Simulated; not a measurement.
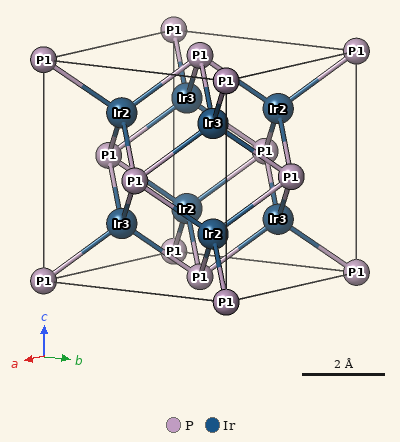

*The structure as given in the input (ball-and-stick view of the cell 4 times as large as that of the calculation, set on its symmetry axes, seen at an oblique angle; atoms are numbered from 1 in the order of the input).*

Near neighbours in the crystal (not all of them lie inside the picture): P has 8 Ir at 2.40 Å; Ir has 4 P at 2.40 Å.

## Ir2P: single-point calculation

System: Ir2P (3 atoms in the cell).
Method: DFT r2SCAN, scalar-relativistic, plane waves, PAW, no spin polarisation.

The structure derives from an entry of the Crystallography Open Database. Figures and captions count atoms from 1; the log counts them from 0 in places.

What the program printed:
```
scf.n_extra_bands = 6 over 20 filled bands (N_el = 39.0): the run solves 26 bands
Engine: dft, aarch64-unknown-linux-gnu
Pseudopotentials: kind: paw
Pseudopotential: P, paw, valence charge 5, recommended cutoff 500 eV (meta_gga), P.paw
Pseudopotential: Ir, paw, valence charge 17, recommended cutoff 500 eV (meta_gga), Ir.paw
Functional definition: r2SCAN
  parameter k0 = 0.174
  parameter k1 = 0.065
  parameter a1 = 4.9479
  exchange = r2scan_x(k0 = k0, k1 = k1, a1 = a1)
  correlation = r2scan_c
Crystal: 3 atoms, lattice volume = 42.393 Å³
Basis set: ecut = 500 eV, 1067 PW (Γ), exchange–correlation on 120×120×120 points (64 copies of the dense FFT grid, shifted against one another)
Bands: 26, of which v1, the nominal top of the filled ones, is band 20 counted from 1 (19 counted from 0)
Symmetry: 48 space group operations
Space group: Fm-3m (ITA 225), of the structure as read, at distance tolerance 3.5e-5 Å
k-points: 47 of 1000
Non-local potential: P, projectors of the file, l = 0: 2, l = 1: 2, l = 2: 2
Non-local potential: Ir, projectors of the file, l = 0: 3, l = 1: 2, l = 2: 2, l = 3: 1
PAW form: soft (Blöchl's): semilocal exchange-correlation on the pseudo side does not see the compensation charge
PAW frozen core: P, regenerated for the run's functional (the file was generated under x = pbe(κ = 0.804, μ = 0.2195149727645171), c = pbe(β = 0.06672455060314922))
PAW frozen core: Ir, regenerated for the run's functional (the file was generated under x = pbe(κ = 0.804, μ = 0.2195149727645171), c = pbe(β = 0.06672455060314922))
PAW one-centre angular grid: P, 302 points (default); XC on 160 Gauss nodes
PAW one-centre angular grid: Ir, 590 points (default); XC on 160 Gauss nodes
Initial density: read from a saved state, or passed on in memory by an earlier SCF of this step, an earlier step, the calling program or the single point that the run made first
Stability of the state it starts from, as read at its close in the unpolarized treatment: not read negative (Ritz values of 1 − χ₀K, real part plus size of imaginary part, from 0.96 to 2.9, by its mixing steps under the symmetry group of the SCF that read it)
Initial wavefunctions: pseudopotential atomic-orbital guess
Functional: x = r2scan, c = r2scan; τ floored in thin density (d = 2e-4 eV/Å³)
iter 1 solved again at ethr=4.74e-7 eV; its pass at ethr=3.10e-3 eV (dr2=1.85e-4 eV) is discarded
SCF iter   1: F=—  HF=-24658.031169 eV  |F-HF|=—  |Δ(HF+E_count)|=         —  Δρ=2.59e-5  dr2=8.80e-8  dr2_τ=4.62e-8  ethr=4.74e-7  ⟨swp⟩=3.0  Hψ=8767  notcnv=0
eigensolver tolerance schedule: the retry pair's looser diagonalisation over-reported the residual by 2099.29 of it (diagonalisation noise at 0.47 of the residual, at the tolerance the schedule requests for it); recorded, not acted on — ethr = c·dr2/N_el stays at c = 1.0e-1
preconditioner: auto → none  [insulator: Δε(μ)=0.172 eV  Ē_g=10.524 eV  σ=0.050 eV  W_gap=0.97  n_scr=14 (ndim 8)  ℏωp=27.4 eV  f_vac=0.002  D(μ)=0.15/eV (n_scr^D=0)  ε∞_Penn≈7.8]
SCF iter   2: F=—  HF=-24658.031168 eV  |F-HF|=—  |Δ(HF+E_count)|=   1.60e-6  Δρ=1.39e-5  dr2=2.10e-8  dr2_τ=7.20e-9  ethr=2.26e-10  ⟨swp⟩=7.4  Hψ=5605  notcnv=0
SCF iter   3: F=-24658.031168 eV  HF=-24658.031168 eV  |F-HF|=2.98e-9  |Δ(HF+E_count)|=   4.16e-8  Δρ=6.19e-6  dr2=9.10e-9  dr2_τ=1.81e-9  ethr=5.39e-11  ⟨swp⟩=2.0  Hψ=4068  notcnv=0
SCF 1 converged in 3 iterations: F = -24658.031168 eV  dr2 = 9.10e-9
  greatest PAW one-centre occupation: 1.002 electrons in one spin orbital (limit 2), on the Ir atom at site 2 (counted from 0), in its partial waves of l = 1
SCF converged after 3 iterations
Free energy (F): -24658.031168 eV
Harris-Foulkes:  -24658.031168 eV  (|F-HF|=2.98e-9)
Internal energy: -24658.030986 eV  (E = F + TS)
E sigma→0 (E₀):  -24658.031077 eV
Entropy (-TS):   -0.000182 eV (-0.061 meV/atom)
Fermi energy:    20.607537 eV
--- Per-component energies (eV) ---
  E_band       = -294.785447
  E_kinetic    = 1331.297446
  E_local      = -2872.960016  (includes V_loc(G=0)·N_el)
  E_nonlocal   = 179.073145
  E_hartree    = 1125.409795
  E_xc         = -573.612798
  E_vxc        = -739.089556  (∫ρ·V_xc dr)
  E_paw        = -19076.295505  (= ΣΔE_a)
  E_vpaw       = -488.965885  (= ΣTr[D̂ρ^β])
  E_aug_tail   = -0.000039  (compensation charges beyond the density's cutoff)
  E_vtau       = 45.035548  (kinetic-family band-sum trace: ∫τ·v_τ [+ j·A + Jᵃ·Aᵃ] dr)
  E_ewald      = -4770.218385
  E_core_change = -0.724629  (= ΣΔE_core)
  E_smearing   = -0.000182  (= −TS)
  E_closure    = 0.000000  (closes the sum)
  Σ components = -24658.031168   (vs F -24658.031168, Δ=0.00e0)
--- Forces (eV/Å), atoms counted from 1 ---
  atom   1  P     -0.00000000     0.00000000     0.00000000
  atom   2  Ir     0.00000000     0.00000000    -0.00000000
  atom   3  Ir     0.00000000    -0.00000000    -0.00000000
  max |Σ_I F_I| component: 3.70e-17 eV/Å
--- Band table (eV; the first three rows and the last of 47) ---
  k-point 0: bands = ["-73.6518", "-73.5923", "-30.1223", "-30.1223", "-30.1223", "-29.8180", "-29.8180", "-29.8180", "5.4392", "12.5792", "12.5792", "12.5792", "14.4171", "14.4171", "19.9207", "19.9207", "19.9207", "21.4004", "22.3245", "22.3245", "25.2695", "25.2695", "25.2695", "25.7821", "25.7821", "25.7821"]
  k-point 1: bands = ["-73.6503", "-73.5938", "-30.1162", "-30.1153", "-30.1153", "-29.8272", "-29.8259", "-29.8259", "5.5723", "12.5352", "12.6681", "12.6681", "14.5345", "14.5345", "19.6459", "19.7441", "19.7441", "21.7214", "21.7807", "21.7807", "24.1771", "25.1399", "25.1399", "26.0372", "26.5064", "26.5064"]
  k-point 2: bands = ["-73.6460", "-73.5980", "-30.0982", "-30.0947", "-30.0947", "-29.8530", "-29.8486", "-29.8486", "5.9412", "12.4525", "12.9202", "12.9202", "14.8833", "14.8833", "18.9752", "19.2395", "19.2395", "20.7078", "20.7078", "22.0345", "22.6945", "25.1174", "25.1174", "26.5150", "27.6708", "27.6708"]
  k-point 46: bands = ["-73.6250", "-73.6189", "-30.2009", "-30.1837", "-30.0367", "-29.9179", "-29.7717", "-29.7605", "7.5450", "12.1835", "13.1803", "14.7126", "15.9182", "16.1152", "16.3872", "17.7947", "18.1820", "18.5182", "19.2117", "19.5993", "22.5190", "22.5376", "27.6888", "28.5759", "29.1092", "29.6755"]
--- Band densities, each state counted as filled ---
  window                                       electrons  max residual (eV)  cut levels
  e_range: [-0.25, 0.25]                        0.482000             7.0e-5           0
  e_range: [-1.2, 0]                            2.496000             1.5e-6           0
  e_range: [0, 1.2]                             0.670000             7.5e-5           0
  e_range: [-9.45, -6.29]                       5.220000             1.3e-6           0
  e_range: [-6.29, -3.14]                       6.658000             1.7e-6           0
  e_range: [-15.2, -13.03]                      2.000000             5.9e-7           0
```

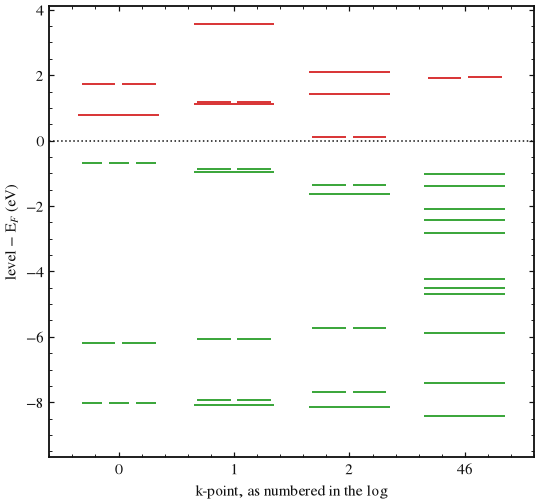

*Kohn–Sham levels near the Fermi level (dotted) at the few k-points that the log prints; levels within 0.02 eV of each other stand side by side.*

The system is metallic on the full mesh.

This output came from the following input.

Input:
```yaml
crystal:
  lattice:
    - [0.0, 2.7675, 2.7675]
    - [2.7675, 0.0, 2.7675]
    - [2.7675, 2.7675, 0.0]
  atoms:
    - { symbol: P, position: [0.0, 0.0, 0.0] }
    - { symbol: Ir, position: [0.25, 0.25, 0.25] }
    - { symbol: Ir, position: [0.75, 0.75, 0.75] }
basis:
  ecutwfc: 500
  fft_grid_basis: typed
kpoints:
  mp_grid: { grid: [10, 10, 10] }
hamiltonian:
  xc: r2scan
  pseudopotentials: { kind: paw }
scf:
  occupations: { method: gaussian, width: 0.05 }
  n_extra_bands: 6
output:
  forces: true
  stress: false
  eigenvalues: true
  bader: false
  write_density: false
  volumetric_format: npy
  band_densities:
    - { e_range: [-0.25, 0.25] }
    - { e_range: [-1.2, 0.0] }
    - { e_range: [0.0, 1.2] }
    - { e_range: [-9.45, -6.29] }
    - { e_range: [-6.29, -3.14] }
    - { e_range: [-15.2, -13.03] }
  dos:
    e_range: [-30, 8]
    de: 0.02
    method: { smearing: { sigma: 0.03, scheme: gaussian } }
    projected: { site_lists: { Ir: [Ir], P: [P] } }
checkpoint:
  read: start.run
  write: ck
  compress: false
  write_wavefunctions: false
  write_every: 100000
```

Run as:
```bash
dft run input.yaml --threads 1 --pin off --max-ram 2560MiB --backend cpu --events-out ev --progress --plain --runs-dir out
```

Results in brief:

```json
{"quantity": "outcome", "value": "converged"}
{"quantity": "space group (tolerance 0.01 Å)", "value": "Fm-3m (225)"}
{"quantity": "electrons treated", "value": "39"}
{"quantity": "free energy", "value": "−24658.0312 eV"}
{"quantity": "Fermi energy", "value": "20.608 eV"}
{"quantity": "gap on the k-point mesh", "value": "none (metallic)"}
{"quantity": "largest force (length of the vector)", "value": "under 0.001 eV/Å"}
{"quantity": "hardware", "value": "1 thread of Arm Neoverse N1, 98 GiB of memory available, shared host"}
{"quantity": "wall time", "value": "11 s"}
{"quantity": "peak memory", "value": "0.44 GiB"}
```

Notes:

Spin–orbit coupling is left out, which matters for Ir.
